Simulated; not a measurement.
# BP (F-43m): Co_B, q = −2, part 2 of 2

How does the lattice of BP (F-43m) respond to Co_B at charge −2, and which states lie at the filling edge? The model is a cell of 54 host atoms with 1 B taken out and 1 Co put in.

Plane-wave PAW DFT, r2SCAN; relaxation and single points of a defect supercell at fixed charge in a uniform background.

So far: Set-up; Geometry, r2SCAN.

### Step 2. Geometry, r2SCAN (continued)

Level of this step: plane-wave PAW DFT, r2SCAN; relaxation of all atoms of a defect supercell at fixed charge in a uniform background; PAW set soft_1.

The steps of the relaxation:

```csv
step,energy less that of the first step (eV),largest force component (eV/Å)
1,0.0000,2.7555
2,-1.6258,0.7888
3,-1.9345,0.1490
4,-1.9430,0.0312
5,-1.9360,0.1487
6,-1.9433,0.0065
```

Relaxation step 5 was tried and not accepted.

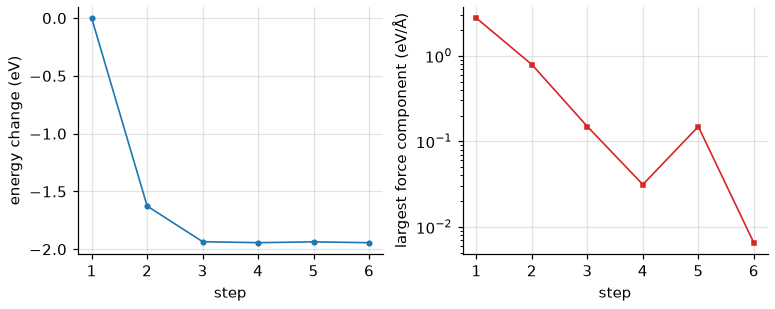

Energy and largest force along the relaxation.

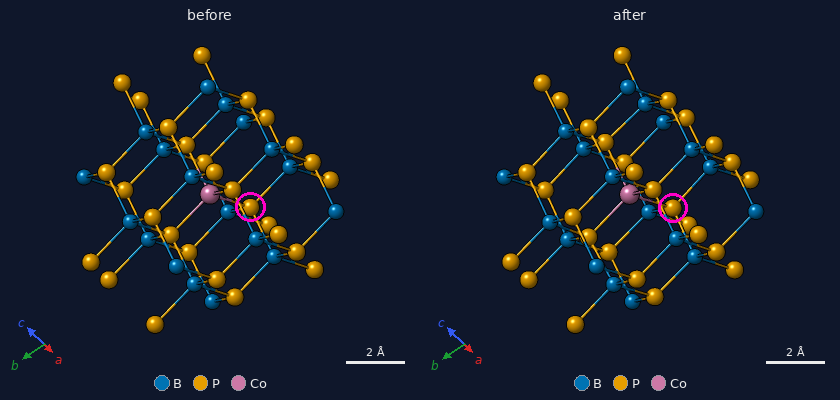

Before and after: the atoms that start within 5 Å of the centre. P40, which moves most, is ringed if it is among them.

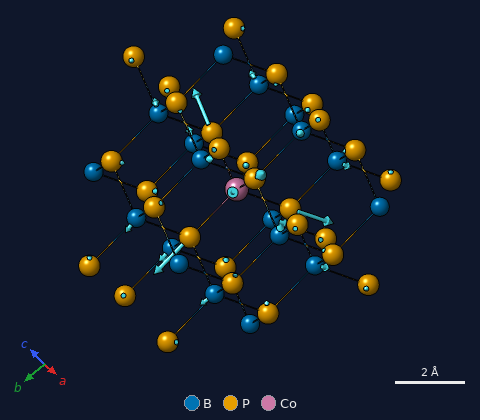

Displacements in the relaxation from the typed sites near the centre, exaggerated, the mean shift taken out; the longest in the cell stands for 0.11 Å.

The atoms that moved most (Å, from the sites as typed, ahead of the random displacement, the mean shift of all atoms taken out):

```csv
atom,dx,dy,dz,length
P40,-0.069,0.062,0.061,0.111
P28,0.060,-0.068,0.060,0.109
P24,0.060,0.060,-0.067,0.108
P22,-0.037,-0.037,-0.037,0.064
Co47,0.023,0.025,0.026,0.043
B11,-0.022,0.014,0.014,0.029
B53,0.014,-0.022,0.014,0.029
B43,0.014,0.013,-0.022,0.029
```

The largest force component ends at 0.0065 eV/Å, within the tolerance of 0.02 eV/Å. The energy fell by 1.94 eV, counted from the randomly displaced start.

Neighbours of Co47 at the end:

```
atom  distance (Å)
 P40         2.059
 P28         2.060
 P24         2.060
 P22         2.071
 B11         3.192
 B53         3.193
 B43         3.193
  B9         3.226
  B5         3.227
 B51         3.227
 B37         3.228
 B35         3.229
 B25         3.230
 B45         3.252
 B41         3.253
 B29         3.254
```

### Step 3. Levels and charges at this geometry

This run also reports how far each state near the gap is spread, and the spin density at the nuclei.

The input, qm2_M2.point/input.yaml:

```yaml
crystal:
  checkpoint: "../qm2_M2.relax.run"
  host: checkpoint
total_charge: -2
basis:
  ecutwfc: 500
  xc_grid: 2
hamiltonian:
  xc: r2scan
  pseudopotentials: { kind: paw, paw: { folder: soft_1 } }
kpoints:
  mp_grid: { grid: [2, 2, 2], shift: [0.5, 0.5, 0.5] }
magnetization:
  spin_polarized: true
  initial_magnetization: 2
  spin_locking: { lock_magnetization: hard }
scf:
  occupations: { method: fixed }
  max_iter: 80
output:
  forces: true
  eigenvalues: true
  charged_corrections:
    epsilon: 9.31
    static_epsilon: 9.42
    defect_position: [0.666667, 0.333333, 0.666667]
  eigenstates: { localisation: true }
  populations: true
  efg: {}
  band_densities: [{ bands: [v1, v1] }, { bands: [c1, c1] }]
  write_density: true
  write_potential: true
  volumetric_format: npy
checkpoint:
  read: "../qm2_M2.relax.run"
  write: "../qm2_M2.point.run"
  compress: false
  write_wavefunctions: false
  write_every: 100000
```

Launch:

```console
dft run input.yaml --threads 4 --pin off --max-ram 7536MiB --backend cpu --events-out ev --progress --plain --runs-dir out
```

Numbers of over 12 decimals in the logs are rounded to 6 here.

The program printed:

```text
[...]
crystal.checkpoint: the structure is that of <dir>, a `relax` run, at its step 6: its result, under r2scan at a charge of -2 e; 54 atoms read, 1 with a starting moment; crystal.structure_sha256 for this input is
[...]
Crystal: 54 atoms, lattice volume = 630.129 Å³
Basis set: ecut = 500 eV, 16049 PW (Γ), exchange–correlation on 144×144×144 points (8 copies of the dense FFT grid, shifted against one another)
Bands: 171, of which v1, the nominal top of the filled ones, is band 116 counted from 1 (115 counted from 0)
Symmetry: 1 space group operations
[...]
k-points: 4 of 8 (time reversal used)
[...]
Stability of the state it starts from, as read at its close in the collinear treatment: not read, because the mixer in use, unlike msr1, does not test its closes by its own steps (another_mixer); its run was given moments
Starting moments: Σ|m| = 2 μB on 1 of 54 sites; this step starts from the density that it was given
[...]
SCF iter   1: F=—  HF=-29701.922719 eV  |F-HF|=—  |Δ(HF+E_count)|=         —  Δρ=1.69e-6 (↑1.54e-6 ↓1.69e-6)  dr2=4.62e-8  dr2_τ=2.01e-10  dr2_m=2.11e-10  M=2.000 μB ∫|m|=2.289 μB  β_m=1.20  ethr=6.30e-11  ⟨swp⟩=3.4  Hψ=3237  notcnv=0
[...]
SCF iter   2: F=-29701.922719 eV  HF=-29701.922719 eV  |F-HF|=9.81e-9  |Δ(HF+E_count)|=   2.70e-8  Δρ=1.88e-6 (↑1.11e-6 ↓1.88e-6)  dr2=4.37e-8  dr2_τ=1.36e-10  dr2_m=2.39e-9  M=2.000 μB ∫|m|=2.289 μB  ethr=1.99e-11  ⟨swp⟩=9.6  Hψ=6845  notcnv=0
SCF 1 converged in 2 iterations: F = -29701.922719 eV  dr2 = 4.37e-8
[...]
this state was not tested for a lower state beside it, because the mixer in use, unlike msr1, does not test its closes by its own steps (another_mixer; see scf.mixing.algorithm and scf.lower_state_search)
SCF converged after 2 iterations
Magnetization: 2.0000 μB (117.0000 up, 115.0000 down)
Absolute magnetization: 2.2917 μB (∫|ρ↑−ρ↓|, with the PAW one-centre terms)
[...]
Per-site moments (μB) at R_I (Å): [(-0.000372344, 0.810750), (0.00709629, 0.796488), (-0.00109788, 0.811159), [... 51 left out ...]
Free energy (F): -29701.922719 eV
[...]
Internal energy: -29701.922719 eV  (E = F + TS)
E sigma→0 (E₀):  -29701.922719 eV
Fermi energy:    11.103532 (↑ 10.720388, ↓ 11.103532) eV
[...]
--- Forces (eV/Å), atoms counted from 1 ---
  atom   1  B      0.00196798    -0.00213656    -0.00060383
  atom   2  P      0.00098608    -0.00287128     0.00114154
  [... 19 atoms left out ...]
  atom  22  P      0.00133181     0.00165522     0.00369140
  [... 1 atom left out ...]
  atom  24  P     -0.00000304     0.00375858    -0.00019723
  [... 3 atoms left out ...]
  atom  28  P     -0.00159843     0.00170264     0.00176018
  atom  29  B      0.00204193     0.00108747     0.00019442
  [... 10 atoms left out ...]
  atom  40  P      0.00416184    -0.00587771    -0.00012484
  atom  41  B     -0.00156006     0.00102080    -0.00156642
  [... 1 atom left out ...]
  atom  43  B     -0.00083046     0.00049093     0.00107724
  [... 1 atom left out ...]
  atom  45  B      0.00052269    -0.00009768    -0.00083565
  [... 1 atom left out ...]
  atom  47  Co     0.00217340    -0.00205629    -0.00579873
  [... 5 atoms left out ...]
  atom  53  B      0.00132569     0.00132113     0.00191750
  [... 1 atom left out ...]
  max |Σ_I F_I| component: 3.13e-3 eV/Å
--- PAW observables at the nuclei: V_zz in 10²¹ V/m², potentials from the cell's mean, atoms counted from 1 ---
  [... 42 lines on atoms farther from the defect left out ...]
  atom  22  P  V_zz =    -7.196977   η = 0.0009   by run symmetry: allowed
            electrostatic potential = -1496.440500 V   contact ρ = 16084.030206 e/Å³   contact ρ_s (e/Å³): all electrons +0.289164, valence +0.270555
  [... 2 lines on atoms farther from the defect left out ...]
  atom  24  P  V_zz =    -7.470997   η = 0.0430   by run symmetry: allowed
[...]
atom  28  P  V_zz =    -7.476106   η = 0.0427   by run symmetry: allowed
[...]
atom  29  B  V_zz =    -0.398427   η = 0.5372   by run symmetry: allowed
[...]
atom  40  P  V_zz =    -7.485913   η = 0.0424   by run symmetry: allowed
[...]
atom  41  B  V_zz =    -0.397961   η = 0.5353   by run symmetry: allowed
[...]
atom  43  B  V_zz =    -0.300317   η = 0.7677   by run symmetry: allowed
[...]
atom  45  B  V_zz =    -0.397274   η = 0.5356   by run symmetry: allowed
[...]
atom  47  Co V_zz =    +2.766630   η = 0.0265   by run symmetry: allowed
[...]
atom  53  B  V_zz =    -0.299940   η = 0.7673   by run symmetry: allowed
[...]
--- Charged-cell corrections in eV (Makov–Payne, q = -2.000 e, ε = 9.310 of the electrons, 9.420 with the ions) ---
[...]
E_corr1          = +1.042146  (monopole, q²α_M/2εL)
  F Makov-Payne    = n/a  (the rows are of the electrons' constant alone; dft place-levels tells what screens the charge)
[...]
--- Band table (eV; the first three rows and the last of 8) ---
[...]
[... further k-points left out ...]
--- Löwdin populations: 54 sites ---
  site symbol       q [e]    m [muB]
     0      B      3.6530    -0.0017
     1      P      4.3086     0.0073
  [... 19 atoms left out ...]
    21      P      4.6309     0.1511
  [... 1 atom left out ...]
    23      P      4.6395     0.1405
  [... 3 atoms left out ...]
    27      P      4.6395     0.1403
    28      B      3.6777     0.0101
  [... 10 atoms left out ...]
    39      P      4.6398     0.1399
    40      B      3.6776     0.0101
  [... 1 atom left out ...]
    42      B      3.6793     0.0088
  [... 1 atom left out ...]
    44      B      3.6776     0.0101
  [... 1 atom left out ...]
    46     Co     16.5259     1.1940
  [... 5 atoms left out ...]
    52      B      3.6793     0.0088
  [... 1 atom left out ...]
  spilling = 0.009519 (of n_electrons = 232.000000)
--- Band densities, each state counted as filled ---
  window                                       electrons  max residual (eV)  cut levels
  bands: [v1, v1]                    1.000000 + 1.000000             1.1e-4           1
  bands: [c1, c1]                    1.000000 + 1.000000             2.2e-4           1
```

Run time: 69 s. Hardware: 4 threads of Arm Neoverse V1, shared host; peak memory 3.1 GiB.

States next to the filling edge at the first k-point, on the run's own zero (eigenstates.tsv). The participation number counts the atoms that a state is spread over, of 54; bands count from 0.

| spin | band | energy (eV) | occupation | participation | largest share on | share |
| --- | --- | --- | --- | --- | --- | --- |
| down | 109 | 8.343 | 1.00 | 31.7 | Co47 | 0.12 |
| down | 110 | 8.960 | 1.00 | 39.3 | Co47 | 0.09 |
| down | 111 | 8.961 | 1.00 | 39.3 | Co47 | 0.10 |
| down | 112 | 9.155 | 1.00 | 2.0 | Co47 | 0.70 |
| down | 113 | 9.155 | 1.00 | 2.0 | Co47 | 0.70 |
| down | 114 | 11.104 | 1.00 | 18.0 | Co47 | 0.20 |
| down | 115 | 11.268 | 0.00 | 50.2 | P8 | 0.03 |
| down | 116 | 11.268 | 0.00 | 50.2 | P50 | 0.03 |
| down | 117 | 11.402 | 0.00 | 21.2 | Co47 | 0.18 |
| down | 118 | 11.475 | 0.00 | 16.6 | Co47 | 0.21 |
| down | 119 | 11.478 | 0.00 | 18.0 | Co47 | 0.20 |
| up | 111 | 8.572 | 1.00 | 2.6 | Co47 | 0.62 |
| up | 112 | 8.836 | 1.00 | 44.5 | Co47 | 0.05 |
| up | 113 | 8.837 | 1.00 | 44.5 | Co47 | 0.05 |
| up | 114 | 10.155 | 1.00 | 6.5 | Co47 | 0.34 |
| up | 115 | 10.718 | 1.00 | 7.3 | Co47 | 0.31 |
| up | 116 | 10.720 | 1.00 | 7.3 | Co47 | 0.31 |
| up | 117 | 11.259 | 0.00 | 51.3 | P48 | 0.03 |
| up | 118 | 11.259 | 0.00 | 51.3 | P48 | 0.03 |
| up | 119 | 11.264 | 0.00 | 49.7 | P14 | 0.03 |
| up | 120 | 11.527 | 0.00 | 45.5 | P36 | 0.03 |
| up | 121 | 11.527 | 0.00 | 45.5 | P52 | 0.03 |

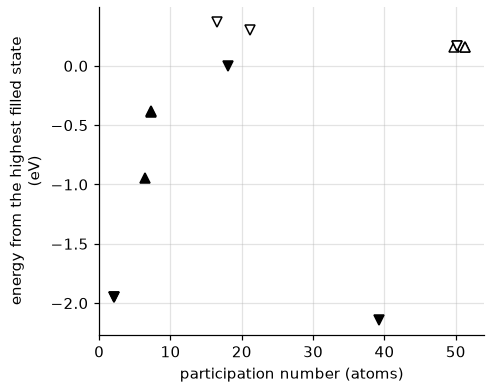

States next to the filling edge at the first k-point: energy against spread. Filled marks are occupied, open marks empty; triangles up and down are the spins.

Under r2SCAN at the first k-point of a 2×2×2 shifted mesh, the highest filled state is spin down, spread over 18 of 54 atoms, and the lowest empty one, 0.16 eV above it, is spin up, spread over 51 of 54 atoms.

Löwdin populations of the atoms near the centre, and their excess over far atoms of the same element, which can also hold differences between inequivalent host sites (the log counts sites from 0):

| atom | distance from the centre (Å) | electrons | excess |
| --- | --- | --- | --- |
| Co47 | 0.04 | 16.526 | - |
| P22 | 2.03 | 4.631 | 0.311 |
| P28 | 2.07 | 4.640 | 0.320 |
| P24 | 2.07 | 4.640 | 0.320 |
| P40 | 2.07 | 4.640 | 0.320 |
| B45 | 3.22 | 3.678 | 0.023 |
| B29 | 3.22 | 3.678 | 0.023 |
| B41 | 3.22 | 3.678 | 0.023 |

The largest moments in the atoms' spheres: Co47 1.11, P24 0.03, P28 0.03, P40 0.03, P22 0.03, B5 0.01 μB.

Isotropic hyperfine couplings from the contact spin densities (Fermi contact term with core polarisation, no dipolar part), the largest:

| atom | isotope | distance from the centre (Å) | contact spin density (e/Å³) | A (MHz) |
| --- | --- | --- | --- | --- |
| P22 | 31P | 2.03 | 0.289 | 38.8 |
| P20 | 31P | 4.94 | 0.216 | 28.9 |
| P34 | 31P | 4.94 | 0.215 | 28.8 |
| P4 | 31P | 4.94 | 0.213 | 28.6 |
| Co47 | 59Co | 0.04 | -0.333 | -26.1 |
| P24 | 31P | 2.07 | 0.133 | 17.8 |
| P28 | 31P | 2.07 | 0.130 | 17.5 |
| P40 | 31P | 2.07 | 0.126 | 17.0 |
| P14 | 31P | 5.89 | -0.110 | -14.8 |
| P48 | 31P | 5.89 | -0.0843 | -11.3 |

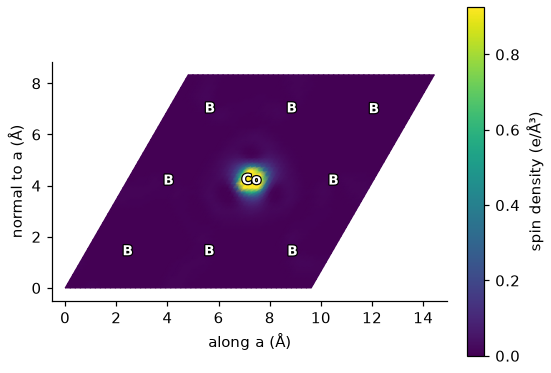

Spin density in the ac plane at fractional y = 0.333, through the centre, with atoms of B and Co within 0.45 Å of it.

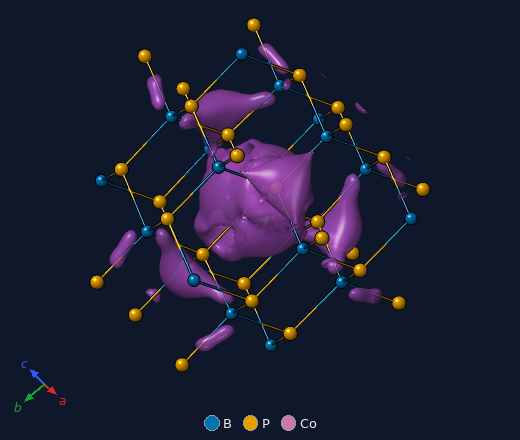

Surface of spin density = 0.013 e/Å³, which holds about 70 % of the integral of its size. Atoms within 5.5 Å of the centre are drawn.

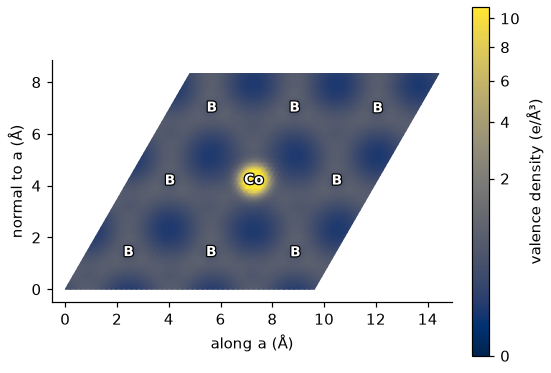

Valence density in the ac plane at fractional y = 0.333, through the centre, with atoms of B and Co within 0.45 Å of it. It is the smooth field of the valence electrons, not physical close to the nuclei. The colour scale is stretched toward low values.

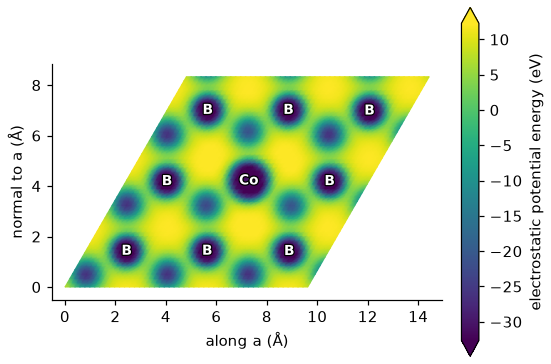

Electrostatic potential energy in the ac plane at fractional y = 0.333, through the centre, with atoms of B and Co within 0.45 Å of it. With pseudopotentials it is smooth inside the atoms' cores, unlike the true potential.

From the caveats of place-levels on the r2SCAN run of this state at a 2×2×2 shifted mesh, each cut to its opening words:

- charge −2 (2 μB): it parts from the run that its charge is read beside by 2 carriers, of which the mean alone is read, by the spins about the atoms: that is narrow, but one of [...]
- charge −2 (2 μB): a band-filling correction moves a carrier to the host's band edge, which changes its energy by -0.629 eV
- charge −2 (2 μB): its alignment with the host at atomic sites is doubtful: the mean over the far sites moves by +0.2175 eV from their farther parts to their nearer, more than [...]
- charge −2 (2 μB): flagged: stability check not made

### Step 4. Summary of results

| Property | Result |
| --- | --- |
| charge | −2 |
| total moment | 2.00 μB, locked in the input |
| energy gained in the first finished relaxation of this state as set up | 1.94 eV, from the randomly displaced start |
| largest displacement from the ideal sites | 0.11 Å |
| neighbours of Co47 | P 2.06, P 2.06, P 2.06, P 2.07, B 3.19, B 3.19, B 3.19, B 3.23, B 3.23, B 3.23, B 3.23, B 3.23, B 3.23, B 3.25 Å |
| move of Co47 off its site | 0.04 Å |
| highest filled state at the first k-point | spin down, spread over 18 of 54 atoms |
| lowest empty state at the first k-point | 0.16 eV above it, spin up, spread over 51 of 54 atoms |
| largest moment in an atom's sphere | 1.11 μB on Co47 |

At charge −2 the cell relaxes by 1.94 eV from its start (a figure that depends in part on that start) in its first finished relaxation; after the last one (r2SCAN) atoms stand up to 0.11 Å from the ideal sites; at the first k-point the highest filled state is spread over 18 of 54 atoms and the lowest empty one lies 0.16 eV above it. place-levels (r2SCAN) holds charge −2 at 2 μB (lowest) and 0 μB (0.26 eV over the lowest), and puts (−1/−2) at 1.41 eV (with band filling) above the valence top, with a gap of 1.41 eV. The energy fell by 1.943 eV from the randomly displaced start; against the sites as typed, P40 ends farthest off, by 0.11 Å, once the mean shift is taken out. Against a neutral run at the same places, place-levels reads the difference in charge as narrow (1.08 Å where it is widest against the cell, wide from 1.36 Å); the carrier so read can be that of either run. Under r2SCAN at a 2×2×2 shifted mesh, the place-levels run that reads this state adds a band-filling term of -0.63 eV, which it does where it finds carriers beyond a band edge of the host. Keep in mind: r2SCAN makes the gap too small and tends to spread out bound carriers.

[Logs are printed without paths, hosts, clocks, repeated set-up lines and the standing remarks that a program may print on its own settings, such as how far it seeks lower states.]

[Hosts, paths, dates, database ids (printed as entryN), source tags and the programs' standing remarks are cut or masked in the printed files.]

[A defect's name tells the site on which it was built; relaxed atoms can leave that site.]

[For some hosts the program warned that the k-mesh of the response run may be too coarse for force constants and the static dielectric constant; such warnings are not shown here.]
